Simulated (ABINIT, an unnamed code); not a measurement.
**W (Tungsten): phonons and their coupling to the electrons**

Aim: phonons of metallic W (Tungsten) and how strongly they couple to the electrons.

Main program and level: ABINIT 10.8.3; DFT PBE, scalar-relativistic, plane waves, PseudoDojo norm-conserving pseudopotentials.

## 1. The starting structure

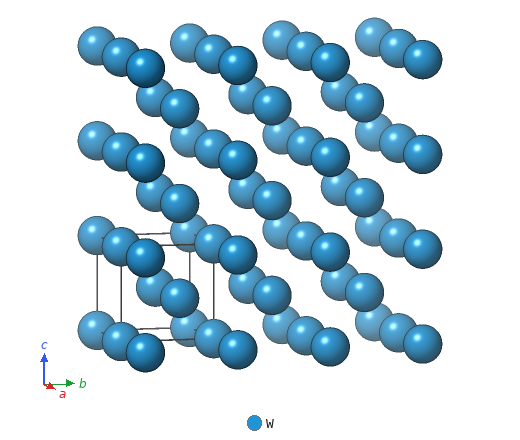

The starting structure, seen slightly off an axis (tungsten blue). 2×3×3 cells are drawn. This picture shows the conventional cell, with its axes. Some periodic images of atoms are drawn too.

## 2. A first look

A first run with smearing and empty bands tells whether the crystal has a gap, which decides between fixed occupations and smearing later on.

Contents of probe.abi:

```
# ground state
tolvrs 1.0d-08
prtden 1
prtwf 1

# basis, mesh and filling
ecut 31.0
ngkpt 8 8 8
nshiftk 1
shiftk 0.0 0.0 0.0
istwfk *1
occopt 7
tsmear 0.005
nband 13
nstep 100
diemac 9.0
prtebands 0
prtgsr 0

# cell and atoms
acell 5.179176047 5.179176047 5.179176047
rprim 
    -0.5773502692 0.5773502692 0.5773502692
    0.5773502692 -0.5773502692 0.5773502692
    0.5773502692 0.5773502692 -0.5773502692
ntypat 1
znucl 74
natom 1
typat 1
xred 
    0.0 0.0 0.0
pp_dirpath "./pseudo"
pseudos "W.upf"
```

The run is started by

```console
OMP_NUM_THREADS=1 mpirun -n 4 abinit probe.abi > probe.log
```

Numbers of over 12 decimals in the logs are rounded to 6 here.

probe.abo, the main output file:

```text
[banners, grids, parts of the stress and lines that vanish by symmetry left out]
- input  file    -> probe.abi
- output file    -> probe.abo
- root for input  files -> probei
[...]
Symmetries : space group Im -3 m (#229); Bravais cI (body-center cubic)
[...]
mpw =         935          nfft =       19683          nkpt =          29
[...]
== DATASET  1 ==================================================================
[...]
cutoff_energies: {ecut:  31.0, pawecutdg:  -1.0, }
[...]
ETOT  1  -75.830589658946    -7.583E+01 6.805E-01 2.028E+01
 ETOT  2  -75.852077801469    -2.149E-02 1.913E-02 2.593E+00
 ETOT  3  -75.852754601796    -6.768E-04 1.448E-03 1.071E-03
 ETOT  4  -75.852755028390    -4.266E-07 2.020E-03 1.082E-05
 ETOT  5  -75.852755031211    -2.821E-09 5.555E-04 1.166E-08
 ETOT  6  -75.852755031211    -6.111E-13 6.106E-04 1.001E-10
 At SCF step    6       vres2   =  1.00E-10 < tolvrs=  1.00E-08 =>converged.
[...]
sigma(1 1)= -2.02058265E-04  sigma(3 2)=  0.00000000E+00
  sigma(2 2)= -2.02058265E-04  sigma(3 1)=  0.00000000E+00
  sigma(3 3)= -2.02058265E-04  sigma(2 1)=  0.00000000E+00
[...]
convergence: {deltae: -6.111E-13, res2:  1.001E-10, residm:  6.106E-04, diffor: null, }
etotal    :  -7.58527550E+01
[...]
sigma(1 1)= -2.02058265E-04  sigma(3 2)=  0.00000000E+00
  sigma(2 2)= -2.02058265E-04  sigma(3 1)=  0.00000000E+00
  sigma(3 3)= -2.02058265E-04  sigma(2 1)=  0.00000000E+00
[...]
- sigma(1 1)= -5.94475938E+00  sigma(3 2)=  0.00000000E+00
- sigma(2 2)= -5.94475938E+00  sigma(3 1)=  0.00000000E+00
- sigma(3 3)= -5.94475938E+00  sigma(2 1)=  0.00000000E+00
[...]
fcart     -0.0000000000E+00 -0.0000000000E+00 -0.0000000000E+00
           strten     -2.0205826452E-04 -2.0205826452E-04 -2.0205826452E-04
================================================================================

[key lines of the parts left out:]
pressure_GPa:   5.9448E+00
```

The job ended after 3.9 s (4 MPI ranks of Intel Xeon Platinum 8375C at 2.90GHz (Ice Lake), shared host; 15 s of CPU time).

This step gave:

- volume per atom: 15.85 Å³
- pressure: 5.945 GPa
- gap on the k-mesh: 0 eV

No gap opens on this mesh, so smearing is kept; the printed pressure holds the stress of the finite basis too.

## 3. Relaxation

The harmonic expansion needs vanishing forces, and a free crystal bears no stress, so cell and atoms are brought to rest. Stress is more sensitive to the basis than forces are: the last 3 Ha under the cutoff are smoothed with ecutsm, and the cutoff is raised above that of the later runs.

Contents of relax.abi:

```
# relaxation
ionmov 2
optcell 2
dilatmx 1.08
ntime 40
tolmxf 1.0d-05
tolvrs 1.0d-14
prtwf 0
prtden 0
chksymtnons 0

# basis, mesh and filling
ecut 39.0
ecutsm 3.0
ngkpt 12 12 12
nshiftk 1
shiftk 0.0 0.0 0.0
istwfk *1
occopt 7
tsmear 0.01
nband 13
nstep 100
diemac 1000000.0
prtebands 0
prtgsr 0

# cell and atoms
acell 5.179176047 5.179176047 5.179176047
rprim 
    -0.5773502692 0.5773502692 0.5773502692
    0.5773502692 -0.5773502692 0.5773502692
    0.5773502692 0.5773502692 -0.5773502692
ntypat 1
znucl 74
natom 1
typat 1
xred 
    0.0 0.0 0.0
pp_dirpath "./pseudo"
pseudos "W.upf"
```

The run is started by

```console
OMP_NUM_THREADS=1 mpirun -n 4 abinit relax.abi > relax.log
```

relax.abo, the main output file:

```text
[banners, grids, parts of the stress and lines that vanish by symmetry left out]
- input  file    -> relax.abi
- output file    -> relax.abo
- root for input  files -> relaxi
[...]
Symmetries : space group Im -3 m (#229); Bravais cI (body-center cubic)
[...]
mpw =        1589          nfft =       32768          nkpt =          72
[...]
== DATASET  1 ==================================================================
[...]
cutoff_energies: {ecut:  39.0, pawecutdg:  -1.0, }
[...]
ETOT  1  -75.825648583151    -7.583E+01 5.554E-01 3.503E+01
 ETOT  2  -75.852580455582    -2.693E-02 1.407E-02 3.828E+00
 ETOT  3  -75.853195276856    -6.148E-04 4.502E-03 1.514E-03
 ETOT  4  -75.853195603563    -3.267E-07 2.033E-03 1.967E-05
 ETOT  5  -75.853195606803    -3.240E-09 6.701E-04 9.113E-08
[...]
At SCF step    8       vres2   =  8.94E-16 < tolvrs=  1.00E-14 =>converged.
[...]
sigma(1 1)= -1.96869787E-04  sigma(3 2)=  0.00000000E+00
  sigma(2 2)= -1.96869787E-04  sigma(3 1)=  0.00000000E+00
  sigma(3 3)= -1.96869787E-04  sigma(2 1)=  0.00000000E+00
[...]
convergence: {deltae:  1.279E-13, res2:  8.944E-16, residm:  5.850E-04, diffor: null, }
etotal    :  -7.58531956E+01
[...]
ETOT  1  -75.852575099994    -7.585E+01 4.978E-04 5.147E+00
[...]
At SCF step    8       vres2   =  5.91E-17 < tolvrs=  1.00E-14 =>converged.
[...]
sigma(1 1)= -8.25331521E-06  sigma(3 2)=  0.00000000E+00
  sigma(2 2)= -8.25331521E-06  sigma(3 1)=  0.00000000E+00
  sigma(3 3)= -8.25331521E-06  sigma(2 1)=  0.00000000E+00
[...]
convergence: {deltae: -8.527E-14, res2:  5.910E-17, residm:  4.759E-05, diffor: null, }
etotal    :  -7.58533885E+01
[...]
ETOT  1  -75.853387168707    -7.585E+01 2.583E-05 1.031E-02
[...]
At SCF step    7       vres2   =  5.88E-17 < tolvrs=  1.00E-14 =>converged.
[...]
sigma(1 1)= -1.78448735E-07  sigma(3 2)=  0.00000000E+00
  sigma(2 2)= -1.78448735E-07  sigma(3 1)=  0.00000000E+00
  sigma(3 3)= -1.78448735E-07  sigma(2 1)=  0.00000000E+00
[...]
convergence: {deltae:  0.000E+00, res2:  5.877E-17, residm:  5.664E-07, diffor: null, }
etotal    :  -7.58533888E+01
[...]
ETOT  1  -75.853388822335    -7.585E+01 2.994E-07 5.043E-06
[...]
ETOT  4  -75.853388823145    -9.521E-13 8.399E-08 2.964E-12
 ETOT  5  -75.853388823145     7.390E-13 3.181E-07 3.406E-15
 At SCF step    5       vres2   =  3.41E-15 < tolvrs=  1.00E-14 =>converged.
[...]
sigma(1 1)= -1.92754333E-10  sigma(3 2)=  0.00000000E+00
  sigma(2 2)= -1.92754333E-10  sigma(3 1)=  0.00000000E+00
  sigma(3 3)= -1.92754340E-10  sigma(2 1)=  0.00000000E+00
[...]
convergence: {deltae:  7.390E-13, res2:  3.406E-15, residm:  3.181E-07, diffor: null, }
etotal    :  -7.58533888E+01
[...]
At Broyd/MD step   4, gradients are converged :
[...]
sigma(1 1)= -1.92754333E-10  sigma(3 2)=  0.00000000E+00
  sigma(2 2)= -1.92754333E-10  sigma(3 1)=  0.00000000E+00
  sigma(3 3)= -1.92754340E-10  sigma(2 1)=  0.00000000E+00
[...]
- sigma(1 1)= -5.67102828E-06  sigma(3 2)=  0.00000000E+00
- sigma(2 2)= -5.67102828E-06  sigma(3 1)=  0.00000000E+00
- sigma(3 3)= -5.67102848E-06  sigma(2 1)=  0.00000000E+00
[...]
fcart     -0.0000000000E+00 -0.0000000000E+00 -0.0000000000E+00
           strten     -1.9275433333E-10 -1.9275433333E-10 -1.9275434027E-10
================================================================================

[key lines of the parts left out:]
pressure_GPa:   5.6710E-06
Total energy (etotal) [Ha]= -7.58533888231447E+01
```

The job ended after 29 s (4 MPI ranks).

The steps of the relaxation:

```
step  energy less that of the first step (eV)  largest force (eV/Å)  volume (Å³)
   1                                   0.0000                0.0000        15.85
   2                                  -0.0052                0.0000        16.13
   3                                  -0.0053                0.0000        16.14
   4                                  -0.0053                0.0000        16.14
```

| conventional cell, symmetrised | before | after | change |
| --- | --- | --- | --- |
| a (Å) | 3.165 | 3.184 | +0.6 % |
| b (Å) | 3.165 | 3.184 | +0.6 % |
| c (Å) | 3.165 | 3.184 | +0.6 % |
| volume (Å³/atom) | 15.85 | 16.14 | +1.9 % |

Final coordinates:

```xyz
1
Lattice="-1.5921 1.5921 1.5921 1.5921 -1.5921 1.5921 1.5921 1.5921 -1.5921" Properties=species:S:1:pos:R:3 pbc="T T T"
W     0.0000    0.0000    0.0000
```

Read from the output:

| Property | Result |
| --- | --- |
| volume per atom | 16.14 Å³ |
| pressure | 5.67e-6 GPa |

The volume changes by +1.9 % in this run and stands +1.9 % from the first cell.

## 4. Ground state

The response is built on these wavefunctions, so the potential is converged far more tightly than an energy would need. Smearing stays on, as the first look found no gap above 0.3 eV.

Contents of gs.abi:

```
# ground state
tolvrs 1.0d-16
prtden 1
prtwf 1

# basis, mesh and filling
ecut 31.0
ngkpt 12 12 12
nshiftk 1
shiftk 0.0 0.0 0.0
istwfk *1
occopt 7
tsmear 0.01
nband 13
nstep 100
diemac 1000000.0
prtebands 0
prtgsr 0

# cell and atoms
acell 5.211158293 5.211158293 5.211158293
rprim 
    -0.5773502692 0.5773502692 0.5773502692
    0.5773502692 -0.5773502692 0.5773502692
    0.5773502692 0.5773502692 -0.5773502692
ntypat 1
znucl 74
natom 1
typat 1
xred 
    0.0 0.0 0.0
pp_dirpath "./pseudo"
pseudos "W.upf"
```

The run is started by

```console
OMP_NUM_THREADS=1 mpirun -n 4 abinit gs.abi > gs.log
```

gs.abo, the main output file:

```text
[banners, grids, parts of the stress and lines that vanish by symmetry left out]
- input  file    -> gs.abi
- output file    -> gs.abo
- root for input  files -> gsi
[...]
Symmetries : space group Im -3 m (#229); Bravais cI (body-center cubic)
[...]
mpw =         935          nfft =       27000          nkpt =          72
[...]
== DATASET  1 ==================================================================
[...]
cutoff_energies: {ecut:  31.0, pawecutdg:  -1.0, }
[...]
ETOT  1  -75.827541193868    -7.583E+01 2.628E-01 2.994E+01
 ETOT  2  -75.852619082928    -2.508E-02 1.824E-01 3.345E+00
 ETOT  3  -75.853280824323    -6.617E-04 1.693E-02 1.317E-03
 ETOT  4  -75.853281270300    -4.460E-07 2.568E-03 1.746E-05
 ETOT  5  -75.853281273819    -3.520E-09 3.981E-04 8.908E-08
 ETOT  6  -75.853281273837    -1.737E-11 6.160E-04 2.338E-11
 ETOT  7  -75.853281273836     1.009E-12 2.596E-04 1.712E-13
 ETOT  8  -75.853281273836    -5.969E-13 2.368E-04 3.882E-15
 ETOT  9  -75.853281273836     5.116E-13 1.612E-04 6.194E-18
 At SCF step    9       vres2   =  6.19E-18 < tolvrs=  1.00E-16 =>converged.
[...]
sigma(1 1)=  7.70807329E-06  sigma(3 2)=  0.00000000E+00
  sigma(2 2)=  7.70807329E-06  sigma(3 1)=  0.00000000E+00
  sigma(3 3)=  7.70807329E-06  sigma(2 1)=  0.00000000E+00
[...]
convergence: {deltae:  5.116E-13, res2:  6.194E-18, residm:  1.612E-04, diffor: null, }
etotal    :  -7.58532813E+01
[...]
sigma(1 1)=  7.70807329E-06  sigma(3 2)=  0.00000000E+00
  sigma(2 2)=  7.70807329E-06  sigma(3 1)=  0.00000000E+00
  sigma(3 3)=  7.70807329E-06  sigma(2 1)=  0.00000000E+00
[...]
- sigma(1 1)=  2.26779346E-01  sigma(3 2)=  0.00000000E+00
- sigma(2 2)=  2.26779346E-01  sigma(3 1)=  0.00000000E+00
- sigma(3 3)=  2.26779346E-01  sigma(2 1)=  0.00000000E+00
[...]
fcart     -0.0000000000E+00 -0.0000000000E+00 -0.0000000000E+00
           strten      7.7080732902E-06  7.7080732902E-06  7.7080732902E-06
================================================================================

[key lines of the parts left out:]
pressure_GPa:  -2.2678E-01
```

Run time: 8.8 s. Hardware: 4 MPI ranks; 35 s of CPU time.

This step gave:

```
pressure : -0.2268 GPa
```

The cell stands at -0.23 GPa: the relaxation ran with a smoothed and higher cutoff, and the difference is a stress of the finite basis.

(Continued in part 2 of 6.)

[Host names and launcher messages were left out of these logs when they were recorded.]

[Logs are printed without paths, hosts, clocks, repeated set-up lines and the standing remarks that a program may print on its own settings, such as how far it seeks lower states.]

[Hosts, paths, dates, database ids (printed as entryN), source tags and the programs' standing remarks are cut or masked in the printed files.]
